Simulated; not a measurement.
**Y_Ga in GaN (F-43m), charge −1**

How does the lattice of GaN (F-43m) respond to Y_Ga at charge −1, and which states lie at the filling edge? The model is a cell of 54 host atoms with 1 Ga taken out and 1 Y put in.

Program: an electronic-structure code. Level of theory: plane-wave PAW DFT, r2SCAN; relaxation and single points of a defect supercell at fixed charge in a uniform background. Results are calculated unless marked as measured.

## 1. The starting structure

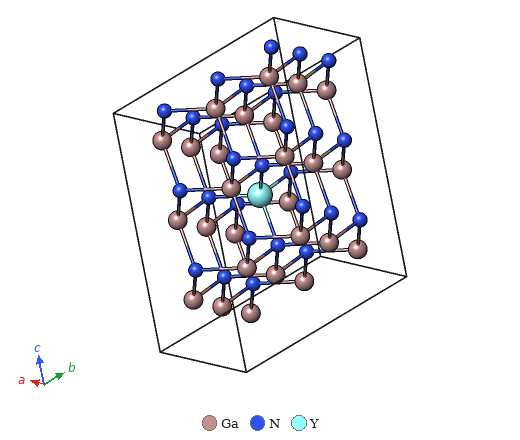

Start, viewed slightly off an axis; gallium pink, nitrogen blue, yttrium teal.

The cell holds 54 atoms: 26 Ga, 27 N and 1 Y. Its edges and angles: a = 9.542 Å, b = 9.542 Å, c = 9.542 Å, α = 60.0°, β = 60.0°, γ = 60.0°. It derives from GaN (space group F-43m). Nearest the centre at fractional (0.333, 0.667, 0.667): Y35 at 0.00 Å, N30 at 1.95 Å, N18 at 1.95 Å, N34 at 1.95 Å, N36 at 1.95 Å, Ga33 at 3.18 Å, Ga17 at 3.18 Å, Ga29 at 3.18 Å. The cell carries charge −1.

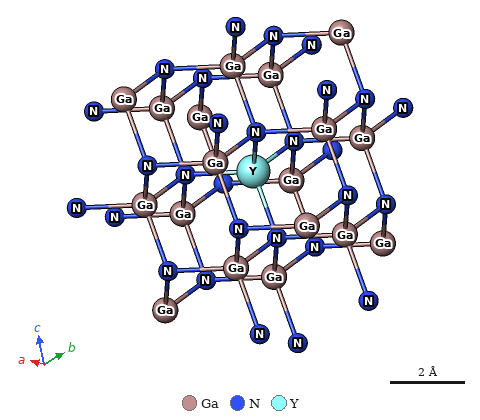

The atoms within 5 Å of the centre.

Structure file:

```xyz
54
Lattice="0.0000 6.7473 6.7473 6.7473 0.0000 6.7473 6.7473 6.7473 0.0000" Properties=species:S:1:pos:R:3 pbc="T T T"
Ga    0.0000    0.0000    0.0000
N     1.1245    1.1245    1.1245
Ga    2.2491    2.2491    0.0000
N     3.3736    3.3736    1.1245
Ga    4.4982    4.4982    0.0000
N     5.6227    5.6227    1.1245
Ga    2.2491    0.0000    2.2491
N     3.3736    1.1245    3.3736
Ga    4.4982    2.2491    2.2491
N     5.6227    3.3736    3.3736
Ga    6.7473    4.4982    2.2491
N     7.8718    5.6227    3.3736
Ga    4.4982    0.0000    4.4982
N     5.6227    1.1245    5.6227
Ga    6.7473    2.2491    4.4982
N     7.8718    3.3736    5.6227
Ga    8.9964    4.4982    4.4982
N    10.1209    5.6227    5.6227
Ga    0.0000    2.2491    2.2491
N     1.1245    3.3736    3.3736
Ga    2.2491    4.4982    2.2491
N     3.3736    5.6227    3.3736
Ga    4.4982    6.7473    2.2491
N     5.6227    7.8718    3.3736
Ga    2.2491    2.2491    4.4982
N     3.3736    3.3736    5.6227
Ga    4.4982    4.4982    4.4982
N     5.6227    5.6227    5.6227
Ga    6.7473    6.7473    4.4982
N     7.8718    7.8718    5.6227
Ga    4.4982    2.2491    6.7473
N     5.6227    3.3736    7.8718
Ga    6.7473    4.4982    6.7473
N     7.8718    5.6227    7.8718
Y     8.9964    6.7473    6.7473
N    10.1209    7.8718    7.8718
Ga    0.0000    4.4982    4.4982
N     1.1245    5.6227    5.6227
Ga    2.2491    6.7473    4.4982
N     3.3736    7.8718    5.6227
Ga    4.4982    8.9964    4.4982
N     5.6227   10.1209    5.6227
Ga    2.2491    4.4982    6.7473
N     3.3736    5.6227    7.8718
Ga    4.4982    6.7473    6.7473
N     5.6227    7.8718    7.8718
Ga    6.7473    8.9964    6.7473
N     7.8718   10.1209    7.8718
Ga    4.4982    4.4982    8.9964
N     5.6227    5.6227   10.1209
Ga    6.7473    6.7473    8.9964
N     7.8718    7.8718   10.1209
Ga    8.9964    8.9964    8.9964
N    10.1209   10.1209   10.1209
```

Known beforehand: the electronic dielectric constant, 6.00, and the static one, 10.56, computed on the host (DFPT, PBEsol, on the r2SCAN cell), and a cell off the functional's own equilibrium shifts the ionic part.

The cell's shortest repeat is 9.5 Å.

The run is spin-polarised, with the moment locked to 1 μB.

## 2. Geometry, r2SCAN

Each atom starts 0.05 Å or so off its site in a random direction: a symmetric start keeps its symmetry, and would miss off-centre moves and Jahn–Teller distortions. Forces are taken on a 2×2×2 shifted mesh. The cell holds 1 electron more than the neutral one, with a uniform background that keeps it neutral on the whole. The electron count is odd, so at least one spin is unpaired; this run locks the moment at 1 μB.

File qm1_M1.relax/input.yaml:

```yaml
crystal:
  lattice:
    - [0.0, 6.74729083, 6.74729083]
    - [6.74729083, 0.0, 6.74729083]
    - [6.74729083, 6.74729083, 0.0]
  atoms:
    - { symbol: Ga, position: [0.0, 0.0, 0.0] }
    - { symbol: "N", position: [0.08333333, 0.08333333, 0.08333333] }
    - { symbol: Ga, position: [0.0, 0.0, 0.33333333] }
    - { symbol: "N", position: [0.08333333, 0.08333333, 0.41666667] }
    - { symbol: Ga, position: [0.0, 0.0, 0.66666667] }
    - { symbol: "N", position: [0.08333333, 0.08333333, 0.75] }
    - { symbol: Ga, position: [0.0, 0.33333333, 0.0] }
    - { symbol: "N", position: [0.08333333, 0.41666667, 0.08333333] }
    - { symbol: Ga, position: [0.0, 0.33333333, 0.33333333] }
    - { symbol: "N", position: [0.08333333, 0.41666667, 0.41666667] }
    - { symbol: Ga, position: [0.0, 0.33333333, 0.66666667] }
    - { symbol: "N", position: [0.08333333, 0.41666667, 0.75] }
    - { symbol: Ga, position: [0.0, 0.66666667, 0.0] }
    - { symbol: "N", position: [0.08333333, 0.75, 0.08333333] }
    - { symbol: Ga, position: [0.0, 0.66666667, 0.33333333] }
    - { symbol: "N", position: [0.08333333, 0.75, 0.41666667] }
    - { symbol: Ga, position: [0.0, 0.66666667, 0.66666667] }
    - { symbol: "N", position: [0.08333333, 0.75, 0.75] }
    - { symbol: Ga, position: [0.33333333, 0.0, 0.0] }
    - { symbol: "N", position: [0.41666667, 0.08333333, 0.08333333] }
    - { symbol: Ga, position: [0.33333333, 0.0, 0.33333333] }
    - { symbol: "N", position: [0.41666667, 0.08333333, 0.41666667] }
    - { symbol: Ga, position: [0.33333333, 0.0, 0.66666667] }
    - { symbol: "N", position: [0.41666667, 0.08333333, 0.75] }
    - { symbol: Ga, position: [0.33333333, 0.33333333, 0.0] }
    - { symbol: "N", position: [0.41666667, 0.41666667, 0.08333333] }
    - { symbol: Ga, position: [0.33333333, 0.33333333, 0.33333333] }
    - { symbol: "N", position: [0.41666667, 0.41666667, 0.41666667] }
    - { symbol: Ga, position: [0.33333333, 0.33333333, 0.66666667] }
    - { symbol: "N", position: [0.41666667, 0.41666667, 0.75] }
    - { symbol: Ga, position: [0.33333333, 0.66666667, 0.0] }
    - { symbol: "N", position: [0.41666667, 0.75, 0.08333333] }
    - { symbol: Ga, position: [0.33333333, 0.66666667, 0.33333333] }
    - { symbol: "N", position: [0.41666667, 0.75, 0.41666667] }
    - { symbol: "Y", position: [0.33333333, 0.66666667, 0.66666667] }
    - { symbol: "N", position: [0.41666667, 0.75, 0.75] }
    - { symbol: Ga, position: [0.66666667, 0.0, 0.0] }
    - { symbol: "N", position: [0.75, 0.08333333, 0.08333333] }
    - { symbol: Ga, position: [0.66666667, 0.0, 0.33333333] }
    - { symbol: "N", position: [0.75, 0.08333333, 0.41666667] }
    - { symbol: Ga, position: [0.66666667, 0.0, 0.66666667] }
    - { symbol: "N", position: [0.75, 0.08333333, 0.75] }
    - { symbol: Ga, position: [0.66666667, 0.33333333, 0.0] }
    - { symbol: "N", position: [0.75, 0.41666667, 0.08333333] }
    - { symbol: Ga, position: [0.66666667, 0.33333333, 0.33333333] }
    - { symbol: "N", position: [0.75, 0.41666667, 0.41666667] }
    - { symbol: Ga, position: [0.66666667, 0.33333333, 0.66666667] }
    - { symbol: "N", position: [0.75, 0.41666667, 0.75] }
    - { symbol: Ga, position: [0.66666667, 0.66666667, 0.0] }
    - { symbol: "N", position: [0.75, 0.75, 0.08333333] }
    - { symbol: Ga, position: [0.66666667, 0.66666667, 0.33333333] }
    - { symbol: "N", position: [0.75, 0.75, 0.41666667] }
    - { symbol: Ga, position: [0.66666667, 0.66666667, 0.66666667] }
    - { symbol: "N", position: [0.75, 0.75, 0.75] }
  host:
    repeats: [3, 3, 3]
    atoms:
      - { symbol: Ga, position: [0.0, 0.0, 0.0] }
      - { symbol: "N", position: [0.25, 0.25, 0.25] }
total_charge: -1
basis:
  ecutwfc: 500
  xc_grid: 2
hamiltonian:
  xc: r2scan
  pseudopotentials: { kind: paw, paw: { folder: soft_1 } }
kpoints:
  mp_grid: { grid: [2, 2, 2], shift: [0.5, 0.5, 0.5] }
magnetization:
  spin_polarized: true
  initial_magnetization: 1
  spin_locking: { lock_magnetization: hard }
scf:
  occupations: { method: fixed }
  max_iter: 100
output:
  forces: true
  charged_corrections:
    epsilon: 6.0
    static_epsilon: 10.56
    defect_position: [0.333333, 0.666667, 0.666667]
relax:
  f_tol: 0.02
  max_steps: 80
  random_displacement: { amplitude: 0.05, seed: 8613 }
checkpoint:
  write: "../qm1_M1.relax.run"
  compress: false
  write_wavefunctions: true
  write_every: 100000
```

Started as:

```sh
$ dft run input.yaml --threads 4 --pin off --max-ram 7536MiB --backend cpu --events-out ev --progress --plain --runs-dir out
```

Numbers of over 12 decimals in the logs are rounded to 6 here.

What it wrote:

```text
[... repeated set-up lines and file paths are left out, and long positions are rounded to six places ...]
Warning: This run holds its total moment fixed (magnetization.spin_locking.lock_magnetization: hard) and mixes its density by anderson or broyden (scf.mixing.algorithm, typed or taken by auto). [...]
Engine: dft, aarch64-unknown-linux-gnu
Pseudopotentials: kind: paw
Pseudopotential: Ga, paw, valence charge 13, recommended cutoff 500 eV (meta_gga), soft_1/Ga.paw
Pseudopotential: N, paw, valence charge 5, recommended cutoff 500 eV (meta_gga), soft_1/N.paw
Pseudopotential: Y, paw, valence charge 11, recommended cutoff 500 eV (meta_gga), soft_1/Y.paw
Functional definition: r2SCAN
  parameter k0 = 0.174
  parameter k1 = 0.065
  parameter a1 = 4.9479
  exchange = r2scan_x(k0 = k0, k1 = k1, a1 = a1)
  correlation = r2scan_c
Crystal: 54 atoms, lattice volume = 614.353 Å³
Basis set: ecut = 500 eV, 15593 PW (Γ), exchange–correlation on 144×144×144 points (8 copies of the dense FFT grid, shifted against one another)
Bands: 297, of which v1, the nominal top of the filled ones, is band 243 counted from 1 (242 counted from 0)
Symmetry: 1 space group operations
k-points: 4 of 8 (time reversal used)
Non-local potential: Ga, projectors of the file, l = 0: 2, l = 1: 2, l = 2: 3, l = 3: 1
Non-local potential: N, projectors of the file, l = 0: 2, l = 1: 2, l = 2: 1
Non-local potential: Y, projectors of the file, l = 0: 3, l = 1: 2, l = 2: 2, l = 3: 1
PAW form: soft (Blöchl's): semilocal exchange-correlation on the pseudo side does not see the compensation charge
PAW frozen core: Ga, regenerated for the run's functional (the file was generated under x = pbe(κ = 0.804, μ = 0.219515), c = pbe(β = 0.066725))
PAW frozen core: N, regenerated for the run's functional (the file was generated under x = pbe(κ = 0.804, μ = 0.219515), c = pbe(β = 0.066725))
PAW frozen core: Y, regenerated for the run's functional (the file was generated under x = pbe(κ = 0.804, μ = 0.219515), c = pbe(β = 0.066725))
PAW one-centre angular grid: Ga, 590 points (default); XC on 160 Gauss nodes
PAW one-centre angular grid: N, 302 points (default); XC on 160 Gauss nodes
PAW one-centre angular grid: Y, 590 points (default); XC on 160 Gauss nodes
Initial density: superposition of atomic densities (chi_scale 0.1, normalization cell, long waves kept (reshape's long-wave potential 0.10 eV rms))
Starting moments: Σ|m| = 1 μB on 54 of 54 sites
Initial wavefunctions: pseudopotential atomic-orbital guess
Functional: x = r2scan, c = r2scan; τ floored in thin density (d = 2e-4 eV/Å³)
SCF iter   1: F=—  HF=-112830.312113 eV  |F-HF|=—  |Δ(HF+E_count)|=         —  Δρ=5.70e-2 (↑5.51e-2 ↓5.70e-2)  dr2=7.65e1  dr2_τ=2.18e0  dr2_m=2.67e-2  M=1.000 μB ∫|m|=1.029 μB  β_m=1.20  ethr=3.10e-3  ⟨swp⟩=5.0  Hψ=6312  notcnv=0  defer=410
preconditioner: auto → Resta (q_TF=auto, 2.623 Å⁻¹)  ε∞=4.5  [insulator: Δε(μ)=0.532 eV  Ē_g=17.490 eV  n_scr=168 (ndim 8)  ℏωp=32.9 eV  f_vac=0.000  ε∞_Penn≈4.5]
spin=Collinear: Resta preconditioning applied to the charge; magnetization (m = ρ↑ − ρ↓) channel mixes plain (no charge-response kernel on spin).
SCF iter   2: F=—  HF=-112818.119112 eV  |F-HF|=—  |Δ(HF+E_count)|=    1.22e1  Δρ=3.59e-2 (↑3.59e-2 ↓3.54e-2)  dr2=2.85e1  dr2_τ=1.05e-1  dr2_m=9.14e-4  M=1.000 μB ∫|m|=1.074 μB  β_m=1.20  ethr=3.10e-3  ⟨swp⟩=2.1  Hψ=4521  notcnv=0  defer=402  κ⁻¹=1.0e0(r=1)
SCF iter   3: F=—  HF=-112815.244615 eV  |F-HF|=—  |Δ(HF+E_count)|=    2.87e0  Δρ=1.67e-2 (↑1.63e-2 ↓1.67e-2)  dr2=4.14e0  dr2_τ=2.53e-2  dr2_m=1.62e-3  M=1.000 μB ∫|m|=1.089 μB  β_m=1.20  ethr=3.10e-3  ⟨swp⟩=3.0  Hψ=5948  notcnv=0  defer=409  κ⁻¹=7.9e-2(r=2)
SCF iter   4: F=—  HF=-112815.279972 eV  |F-HF|=—  |Δ(HF+E_count)|=   3.54e-2  Δρ=9.72e-3 (↑9.72e-3 ↓9.49e-3)  dr2=1.27e0  dr2_τ=1.28e-2  dr2_m=3.52e-4  M=1.000 μB ∫|m|=1.080 μB  β_m=1.20  ethr=8.54e-4  ⟨swp⟩=2.0  Hψ=2501  notcnv=0  defer=418  κ⁻¹=1.1e-2(r=3)
SCF iter   5: F=—  HF=-112815.255780 eV  |F-HF|=—  |Δ(HF+E_count)|=   2.42e-2  Δρ=2.11e-3 (↑2.11e-3 ↓1.90e-3)  dr2=1.06e-1  dr2_τ=5.60e-4  dr2_m=6.62e-4  M=1.000 μB ∫|m|=1.076 μB  β_m=1.20  ethr=2.62e-4  ⟨swp⟩=2.2  Hψ=3947  notcnv=0  defer=420  κ⁻¹=3.8e-4(r=4)
SCF iter   6: F=—  HF=-112815.271857 eV  |F-HF|=—  |Δ(HF+E_count)|=   1.61e-2  Δρ=1.66e-3 (↑1.28e-3 ↓1.66e-3)  dr2=3.42e-2  dr2_τ=3.16e-4  dr2_m=6.01e-4  M=1.000 μB ∫|m|=1.086 μB  β_m=1.20  ethr=2.19e-5  ⟨swp⟩=2.1  Hψ=3833  notcnv=0  defer=420  κ⁻¹=2.8e-4(r=5)
SCF iter   7: F=—  HF=-112815.285218 eV  |F-HF|=—  |Δ(HF+E_count)|=   1.34e-2  Δρ=7.02e-4 (↑7.02e-4 ↓6.84e-4)  dr2=5.49e-3  dr2_τ=4.29e-5  dr2_m=2.82e-5  M=1.000 μB ∫|m|=1.085 μB  β_m=1.20  ethr=7.05e-6  ⟨swp⟩=2.2  Hψ=4237  notcnv=0  defer=420  κ⁻¹=5.3e-5(r=6)
SCF iter   8: F=—  HF=-112815.287480 eV  |F-HF|=—  |Δ(HF+E_count)|=   2.26e-3  Δρ=2.98e-4 (↑2.98e-4 ↓2.88e-4)  dr2=1.40e-3  dr2_τ=1.00e-5  dr2_m=4.81e-6  M=1.000 μB ∫|m|=1.081 μB  β_m=1.20  ethr=1.13e-6  ⟨swp⟩=2.5  Hψ=4114  notcnv=0  defer=420  κ⁻¹=1.6e-5(r=7)
SCF iter   9: F=—  HF=-112815.287522 eV  |F-HF|=—  |Δ(HF+E_count)|=   4.16e-5  Δρ=1.71e-4 (↑1.71e-4 ↓1.49e-4)  dr2=3.71e-4  dr2_τ=1.60e-6  dr2_m=2.72e-6  M=1.000 μB ∫|m|=1.082 μB  β_m=1.20  ethr=2.89e-7  ⟨swp⟩=2.0  Hψ=3914  notcnv=0  defer=420  κ⁻¹=4.3e-6(r=8)
[...]
relax step   5: F+E_penalty+E_count = -112818.84425808 eV  Δ(F+E_penalty+E_count) = -1.481e-4 eV  max|allowed force component| = 3.030e-2 eV/Å  Δτ_max = 0.0054 Å  (8 SCF iters, accepted)
[...]
relax step   6: F+E_penalty+E_count = -112818.84436070 eV  Δ(F+E_penalty+E_count) = -1.026e-4 eV  max|allowed force component| = 2.383e-3 eV/Å  Δτ_max = 0.0034 Å  (7 SCF iters, accepted)
NSCF: frozen V_eff on 4 k-points
the band table was solved once a step of the walk had ended and its energy, with any forces and stress, was formed, with the checks that follow a solve (9427 applications of the Hamiltonian). They found nothing against the state; [...]
iter 1 solved again at ethr=1.24e-12 eV; its pass at ethr=3.10e-3 eV (dr2=5.99e-9 eV) is discarded
SCF iter   1: F=—  HF=-112818.844361 eV  |F-HF|=—  |Δ(HF+E_count)|=         —  Δρ=7.21e-7 (↑7.21e-7 ↓6.46e-7)  dr2=5.99e-9  dr2_τ=8.48e-11  dr2_m=2.70e-10  M=1.000 μB ∫|m|=1.076 μB  β_m=1.20  ethr=1.24e-12  ⟨swp⟩=2.0  Hψ=8514  notcnv=0
SCF iter   2: F=-112818.844361 eV  HF=-112818.844361 eV  |F-HF|=2.68e-9  |Δ(HF+E_count)|=   2.68e-9  Δρ=4.90e-7 (↑4.70e-7 ↓4.90e-7)  dr2=3.44e-9  dr2_τ=3.85e-11  dr2_m=1.13e-11  M=1.000 μB ∫|m|=1.076 μB  ethr=1.24e-12  ⟨swp⟩=2.0  Hψ=4348  notcnv=0
SCF 7 converged in 2 iterations: F = -112818.844361 eV  dr2 = 3.44e-9
NSCF: frozen V_eff on 4 k-points
the band table was solved once a step of the walk had ended and its energy, with any forces and stress, was formed, with the checks that follow a solve (7108 applications of the Hamiltonian). They found nothing against the state; [...]
SCF converged after 2 iterations
Stability not checked: this state was not tested for a lower state beside it, because the mixer in use, unlike msr1, does not test its closes by its own steps (another_mixer; see scf.mixing.algorithm and scf.lower_state_search)
Magnetization: 1.0000 μB (243.0000 up, 242.0000 down)
Absolute magnetization: 1.0377 μB (∫|ρ↑−ρ↓|, with the PAW one-centre terms)
Spin contamination: 0.0003 ħ² per cell (⟨S²⟩ above its minimum at these occupations)
Per-site moments (μB) at R_I (Å): [(0.00312258, 0.803555), (0.022127, 0.803050), (0.00346079, 0.803577), [... 51 left out ...]
Free energy (F): -112818.844361 eV
Harris-Foulkes:  -112818.844361 eV  (|F-HF|=2.68e-9)
Internal energy: -112818.844361 eV  (E = F + TS)
E sigma→0 (E₀):  -112818.844361 eV
Fermi energy:    13.024484 (↑ 13.484317, ↓ 9.600843) eV
--- Per-component energies (eV) ---
  E_band       = -361.374058
  E_kinetic    = 6742.420272
  E_local      = -37500.719933  (includes V_loc(G=0)·N_el)
  E_nonlocal   = -1315.934316
  E_hartree    = 23641.788155
  E_xc         = -3267.327601
  E_vxc        = -3986.419826  (∫ρ·V_xc dr)
  E_paw        = -58635.234966  (= ΣΔE_a)
  E_vpaw       = -11802.232412  (= ΣTr[D̂ρ^β])
  E_aug_tail   = 0.000473  (compensation charges beyond the density's cutoff)
  E_vtau       = 217.935288  (kinetic-family band-sum trace: ∫τ·v_τ [+ j·A + Jᵃ·Aᵃ] dr)
  E_ewald      = -42465.904544
  E_core_change = -17.931901  (= ΣΔE_core)
  E_smearing   = -0.000000  (= −TS)
  E_closure    = -0.000000  (closes the sum)
  E_deformation_potential = -18.460936  (in the stress; not in F)
  Σ components = -112818.844361   (vs F -112818.844361, Δ=0.00e0)
--- Forces (eV/Å), atoms counted from 1 ---
  atom   1  Ga    -0.00078379    -0.00170043     0.00200802
  atom   2  N      0.00092837     0.00099503    -0.00146622
  [... 14 atoms left out ...]
  atom  17  Ga     0.00063255     0.00161559    -0.00019911
  atom  18  N     -0.00118900     0.00040109    -0.00152024
  [... 6 atoms left out ...]
  atom  25  Ga    -0.00143215    -0.00136521     0.00100244
  [... 3 atoms left out ...]
  atom  29  Ga     0.00119131    -0.00001285     0.00079972
  atom  30  N      0.00069962     0.00026810    -0.00232429
  [... 2 atoms left out ...]
  atom  33  Ga    -0.00010435    -0.00061368    -0.00030531
  atom  34  N     -0.00000332     0.00144371    -0.00152775
  atom  35  Y     -0.00031502    -0.00080470     0.00047597
  atom  36  N      0.00039368     0.00069048    -0.00202498
  [... 10 atoms left out ...]
  atom  47  Ga    -0.00074614    -0.00113124     0.00086993
  [... 7 atoms left out ...]
  max |Σ_I F_I| component: 3.27e-3 eV/Å
--- Charged-cell corrections in eV (Makov–Payne, q = -1.000 e, ε = 10.560) ---
  F (periodic)     = -112818.844361  (uncorrected; the corrections below are reported, never added to it)
  E_corr1          = +0.231646  (monopole, q²α_M/2εL)
  F Makov-Payne    = -112818.612715  (F + E_corr1; no measured alignment; for a localised charge, not one spread in a band: unchecked)
  no potential alignment in this run, which stands beside a crystal: run the host's input off dft write-host-input, and read the two finished runs by dft place-levels (neither reads a slab, a wire or a sheet, whose cell leaves a vacuum)
--- Band table (eV; the first three rows and the last of 8) ---
  k-point 0 ↑: bands = ["-31.4358", "-11.3448", "-11.3447", "-11.3424", [... 289 left out ...] "18.9327", "18.9508", "19.3116", "20.0236"]
  k-point 1 ↑: bands = ["-31.4358", "-11.3451", "-11.3449", "-11.3424", [... 289 left out ...] "18.7216", "18.7921", "19.3698", "19.5501"]
  [... further k-points left out ...]
--- Relaxed structure (6 steps of the walk, 6 accepted, 0 SCFs on fresh bases) ---
  F+E_penalty+E_count = -112818.84436070 eV   max|allowed force component| = 2.383e-3 eV/Å
  atoms:
    - { symbol: Ga, position: [-0.000334, -0.000132, 0.000335] }
    - { symbol: N, position: [0.083694, 0.082887, 0.083318] }
    [... 14 atoms left out ...]
    - { symbol: Ga, position: [-0.004653, 0.666930, 0.667358] }
    - { symbol: N, position: [0.055672, 0.758955, 0.759394] }
    [... 6 atoms left out ...]
    - { symbol: Ga, position: [0.333606, 0.328692, 0.003626] }
    [... 3 atoms left out ...]
    - { symbol: Ga, position: [0.333611, 0.328661, 0.667368] }
    - { symbol: N, position: [0.425632, 0.389006, 0.759386] }
    [... 2 atoms left out ...]
    - { symbol: Ga, position: [0.333606, 0.666922, 0.329131] }
    - { symbol: N, position: [0.425610, 0.758941, 0.389481] }
    - { symbol: Y, position: [0.332759, 0.666086, 0.666579] }
    - { symbol: N, position: [0.425272, 0.758591, 0.759026] }
    [... 10 atoms left out ...]
    - { symbol: Ga, position: [0.669844, 0.328702, 0.667380] }
    [... 7 atoms left out ...]
```

Elapsed: 15 min, on 4 threads of Arm Neoverse V1, shared host; peak memory 6.1 GiB; 59 min of CPU time.

[end of part 1 of 2]

[Logs are printed without paths, hosts, clocks, repeated set-up lines and the standing remarks that a program may print on its own settings, such as how far it seeks lower states.]

[Hosts, paths, dates, database ids (printed as entryN), source tags and the programs' standing remarks are cut or masked in the printed files.]

[A defect's name tells the site on which it was built; relaxed atoms can leave that site.]

[For some hosts the program warned that the k-mesh of the response run may be too coarse for force constants and the static dielectric constant; such warnings are not shown here.]
